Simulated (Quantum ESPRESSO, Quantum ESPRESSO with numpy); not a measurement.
# Band extrema and thermoelectric coefficients of Ca2Pb, part 7 of 7

Aim: where do the bands of Ca2Pb have their extrema, how heavy are electrons and holes, and what Seebeck coefficient follows?

Quantum ESPRESSO 7.5; DFT PBEsol, scalar-relativistic, plane waves, PseudoDojo stringent norm-conserving pseudopotentials.

So far. Step 6 (Bands along a path): The path shows an indirect gap of 0.62 eV (valence top at L, conduction bottom at X). The least direct gap is 0.68 eV. Step 9 (Curvature at the band edges): The refined gap is 0.622 eV, within a few meV of the value on the ground-state mesh. Spin–orbit coupling is left out, and with these heavy atoms it can move the edges and change the masses.

## 10. Boltzmann transport at constant relaxation time

Boltzmann transport with one relaxation time: doping only moves the chemical potential, and τ drops out of the Seebeck and Hall coefficients.

This step: DFT PBEsol, scalar-relativistic, plane waves, PseudoDojo stringent norm-conserving pseudopotentials (Quantum ESPRESSO with numpy post-processing).

Numbers from this step:

```
hole density-of-states mass at 300 K     : 24.8 m_e, all valleys
electron density-of-states mass at 300 K : 0.854 m_e, all valleys; rough where light
gap used                                 : 0.6215 eV
```

Rigid bands, constant relaxation time; rows that the mesh does not resolve are left out; x, y and z agree. Transport, by row, the first 40 of 48 rows:

```
T (K)  doping (cm^-3, + holes)  mu - E_VBM (eV)  S x (uV/K)  sigma/tau x (1/(Ω m s))  kappa_e/tau x (W/(m K s))  S² sigma/tau x (W/(m K² s))  R_H, B along z (cm³/C)  Lorenz number (1e-8 V²/K²)  conductivity mass (m_e)  minority/majority carriers  mean S with tau ~ 1/DOS (uV/K)
  300                 -1.00e21           0.9333       -35.7                  4.05e19                    2.90e14                      5.16e10                -0.00592                        2.39                    0.695                    6.50e-16                            -9.9
  300                 -3.00e20           0.7819       -65.4                  1.51e19                    1.04e14                      6.45e10                 -0.0199                        2.29                    0.561                    7.60e-13                           -28.9
  300                 -1.00e20           0.6999      -114.5                  5.70e18                    3.62e13                      7.48e10                 -0.0608                        2.12                    0.494                    5.40e-11                           -68.3
  300                 -3.00e19           0.6443        -193                  1.84e18                    1.08e13                      6.83e10                  -0.205                        1.97                    0.461                     1.50e-9                          -140.4
  300                 -1.00e19            0.608      -278.5                  6.28e17                    3.58e12                      4.87e10                  -0.615                         1.9                    0.449                     1.90e-8                          -223.3
  300                 -3.00e18            0.574      -378.8                  1.90e17                    1.07e12                      2.73e10                   -2.05                        1.87                    0.444                     2.30e-7                          -322.5
  300                 -1.00e18           0.5448      -472.4                  6.37e16                    3.56e11                      1.42e10                   -6.15                        1.86                    0.443                     2.20e-6                          -415.9
  300                 -1.00e17           0.4849      -670.3                  6.38e15                    3.60e10                       2.86e9                   -61.5                        1.88                    0.442                     2.20e-4                          -613.7
  300                  1.00e17           0.2673        1054                  1.05e15                     6.55e9                       1.17e9                    36.5                        2.07                     2.68                     2.20e-4                           790.4
  300                  1.00e18           0.2078       858.6                  1.05e16                    4.02e10                       7.75e9                    3.71                        1.27                     2.68                     2.20e-6                           863.1
  300                  3.00e18           0.1794         764                  3.15e16                    1.20e11                      1.84e10                    1.24                        1.27                     2.68                     2.50e-7                           771.1
  300                  1.00e19           0.1482       660.2                  1.05e17                    3.99e11                      4.58e10                   0.371                        1.27                     2.68                     2.20e-8                           667.7
  300                  3.00e19           0.1197       565.5                  3.15e17                    1.20e12                      1.01e11                   0.124                        1.27                     2.68                     2.50e-9                           573.1
  300                  1.00e20           0.0883       461.7                  1.05e18                    4.00e12                      2.24e11                  0.0371                        1.27                     2.68                    2.20e-10                           469.3
  300                  3.00e20           0.0591       366.8                  3.15e18                    1.21e13                      4.24e11                  0.0123                        1.28                     2.68                    2.30e-11                           374.7
  300                  1.00e21           0.0248       262.3                  1.05e19                    4.13e13                      7.23e11                 0.00365                        1.31                     2.68                    1.90e-12                           271.3
  600                 -1.00e21           0.9211       -70.2                  3.93e19                    5.31e14                      1.94e11                 -0.0061                        2.25                    0.717                     1.10e-7                           -22.9
  600                 -3.00e20           0.7624      -123.6                  1.42e19                    1.80e14                      2.17e11                 -0.0202                        2.11                    0.594                     7.80e-6                           -66.5
  600                 -1.00e20           0.6673      -193.8                  5.20e18                    6.19e13                      1.95e11                 -0.0612                        1.99                    0.542                     1.50e-4                          -131.6
  600                 -3.00e19           0.5895      -285.9                  1.63e18                    1.95e13                      1.33e11                  -0.205                        1.99                     0.52                      0.0022                          -221.8
  600                 -1.00e19           0.5289      -370.8                  5.63e17                    8.83e12                      7.74e10                  -0.599                        2.61                    0.511                       0.021                          -310.6
  600                 -3.00e18           0.4736      -422.8                  2.06e17                    9.26e12                      3.68e10                    -1.6                         7.5                        -                        0.17                          -397.7
  600                 -1.00e18           0.4447      -392.9                  1.26e17                    1.28e13                      1.94e10                   -2.46                          17                        -                        0.52                          -443.3
  600                 -1.00e17           0.4294      -336.8                  1.00e17                    1.55e13                      1.14e10                   -2.86                        25.8                        -                        0.94                          -466.3
  600                  1.00e17            0.426      -318.6                  9.57e16                    1.61e13                       9.72e9                   -2.93                        28.1                        -                        0.94                          -471.3
  600                  1.00e18           0.4108      -210.9                  8.06e16                    1.88e13                       3.59e9                   -3.03                        38.9                        -                        0.52                          -492.2
  600                  3.00e18           0.3822        95.4                  7.03e16                    2.13e13                       6.40e8                   -2.11                        50.5                        -                        0.17                          -520.9
  600                  1.00e19           0.3286       543.6                  1.13e17                    1.37e13                      3.33e10                 -0.0193                        20.2                     2.55                       0.022                          -442.4
  600                  3.00e19           0.2727       583.9                  3.00e17                    6.76e12                      1.02e11                   0.114                        3.76                     2.83                      0.0025                            79.6
  600                  1.00e20           0.2103         498                  9.84e17                    7.68e12                      2.44e11                  0.0396                         1.3                     2.86                     2.30e-4                             459
  600                  3.00e20           0.1525       404.7                  2.94e18                    1.91e13                      4.82e11                  0.0134                        1.08                     2.87                     2.50e-5                           435.9
  600                  1.00e21            0.087       300.1                  9.77e18                    6.33e13                      8.80e11                 0.00404                        1.08                     2.89                     2.10e-6                           341.1
  900                 -1.00e21           0.9001      -101.4                  3.74e19                    6.97e14                      3.84e11                -0.00638                        2.07                    0.754                     7.50e-5                             -40
  900                 -3.00e20           0.7293      -169.7                  1.32e19                    2.41e14                      3.80e11                 -0.0207                        2.03                    0.641                      0.0023                          -102.2
  900                 -1.00e20           0.6178      -242.1                  4.86e18                    1.10e14                      2.85e11                   -0.06                        2.52                    0.597                       0.028                            -177
  900                 -3.00e19           0.5318      -283.3                  1.94e18                    1.09e14                      1.56e11                  -0.148                        6.22                        -                        0.22                          -253.2
  900                 -1.00e19           0.4932        -260                  1.31e18                    1.38e14                      8.84e10                  -0.205                        11.8                        -                        0.59                          -289.2
  900                 -3.00e18           0.4785      -234.9                  1.14e18                    1.53e14                      6.30e10                  -0.224                        14.9                        -                        0.85                          -302.5
  900                 -1.00e18           0.4743      -225.5                  1.10e18                    1.58e14                      5.59e10                  -0.228                        15.9                        -                        0.95                          -306.3
  900                 -1.00e17           0.4724      -220.9                  1.08e18                    1.60e14                      5.28e10                   -0.23                        16.4                        -                        0.99                          -307.9
```

Mean of the diagonal. Seebeck coefficient against p-type doping:

```
p-type doping (cm^-3)  300 K (μV/K)  600 K (μV/K)  900 K (μV/K)
               1.0e17          1054          -319          -220
               1.0e18           859          -211          -215
               3.0e18           764          95.4          -204
               1.0e19           660           544          -155
               3.0e19           566           584          19.6
               1.0e20           462           498           357
               3.0e20           367           405           402
               1.0e21           262           300           317
```

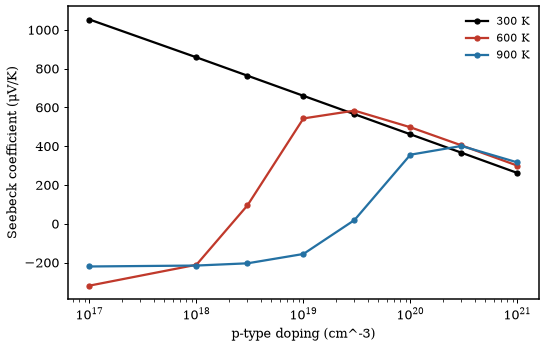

Seebeck coefficient, plotted against p-type doping.

The density of states has structure finer than the step of the table below, so its rows give means over 0.25 eV, whole bins alone (the curve runs from -1.5 to 2.12 eV). Peaks (eV: height): -0.060: 13.0, 1.920: 4.02.

Table of density of states by energy, zero at the valence-band maximum; means over each step:

```
energy (eV)  density of states (states/eV/cell)
      -1.25                               0.876
      -1.00                                1.32
      -0.75                                1.60
      -0.50                                1.82
      -0.25                                4.99
       0.00                                6.14
       0.25                                   0
       0.50                             0.00139
       0.75                               0.277
       1.00                               0.835
       1.25                                1.86
       1.50                                1.76
       1.75                                2.08
```

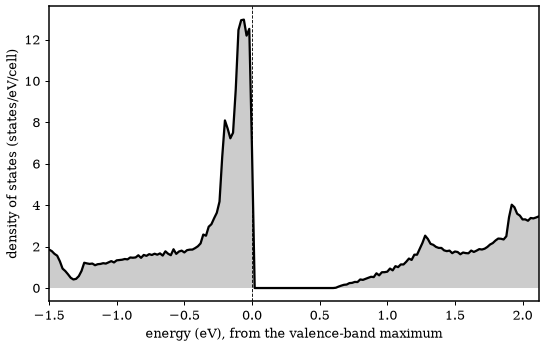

Density of states, plotted against energy.

The hot, lightly doped rows show conduction by both carriers. Its onset is set by the gap, which a semilocal level does not get right.

Settings: bands on 14×14×14 points, 692 star functions (5 a point), sums on 90×90×90; no shift of the gap.

The thermal density-of-states mass of electrons, 0.85 mₑ, agrees with 0.78 mₑ from the curvature and the valley count.

## 11. Results

```json
{
  "gap": "0.622 eV, indirect",
  "valence-band maximum": "L",
  "conduction-band minimum": "X",
  "electron masses (mₑ)": "0.317, 0.317, 0.524",
  "electron valleys": "3",
  "hole valleys": "4",
  "hole masses along [100], from the top branch down (mₑ)": "30.4, 0.343",
  "hole masses along [111], from the top branch down (mₑ)": "9.35, 0.274",
  "Seebeck coefficient at 300 K, n-type 1e19 cm⁻³ (x, y, z)": "-278, -278, -278 µV/K",
  "Seebeck coefficient at 300 K, p-type 1e19 cm⁻³ (x, y, z)": "660, 660, 660 µV/K"
}
```

What this shows: Ca2Pb has an indirect gap of 0.62 eV at this level, from L to X, with conductivity masses of 0.36 mₑ (from the curvature) for electrons and 2.7 mₑ (thermal average) for holes. The conduction valley is anisotropic: its heaviest mass is 1.7 times its lightest. The valence top is 2-fold degenerate, so holes have several branches whose masses depend on direction. At 1e20 cm⁻³ and 300 K the power factor over τ is larger for holes, by a factor of 3.0; equal relaxation times are assumed, which favours heavy bands. At low doping and high temperature, carriers excited across this gap cut the Seebeck coefficient and raise the Lorenz number. Between 1e17 and 1e18 cm⁻³ the Seebeck coefficient of holes falls by 195 µV/K, the (k/e) ln 10 = 198 µV/K a decade of a non-degenerate gas. At 300 K and 1e18 cm⁻³ the holes give a Lorenz number of 1.27e-8 V²/K², against 1.86e-8 for one parabolic band: bands that are flat along one direction or narrow against kT pull it down (1.49e-8 in two dimensions). Semilocal functionals usually give gaps that are too small, and light masses that are too light along with them. Spin–orbit coupling is left out, which can shift and split bands of the heavier elements.

Measured cost of this study's runs, whether or not they are used above (Quantum ESPRESSO's pw.x, PBEsol, Ca2Pb, 3 atoms, cutoff 88 Ry), all on 4 MPI ranks of Arm Neoverse V2, shared host:

| run | k-mesh | dense mesh | runs | wall time |
| --- | --- | --- | --- | --- |
| SCF | 4×4×4 | – | 1 | 7.1 s |
| cell relaxation | 6×6×6 | – | 1 | 91 s |
| SCF | 6×6×6 | – | 1 | 17 s |
| states at fixed density | 14×14×14 | 14×14×14 | 1 | 81 s |
| bands at fixed density | – | – | 4 | 13 s to 2.6 min each |

Each time is that of one step. Some steps read the files of earlier runs, which need not all be listed here.

[Launcher and loader lines and one remark on files are left out of these logs.]

[Logs are printed without paths, hosts, clocks, repeated set-up lines and the standing remarks that a program may print on its own settings, such as how far it seeks lower states.]

[Hosts, paths, dates, database ids (printed as entryN), source tags and the programs' standing remarks are cut or masked in the printed files.]
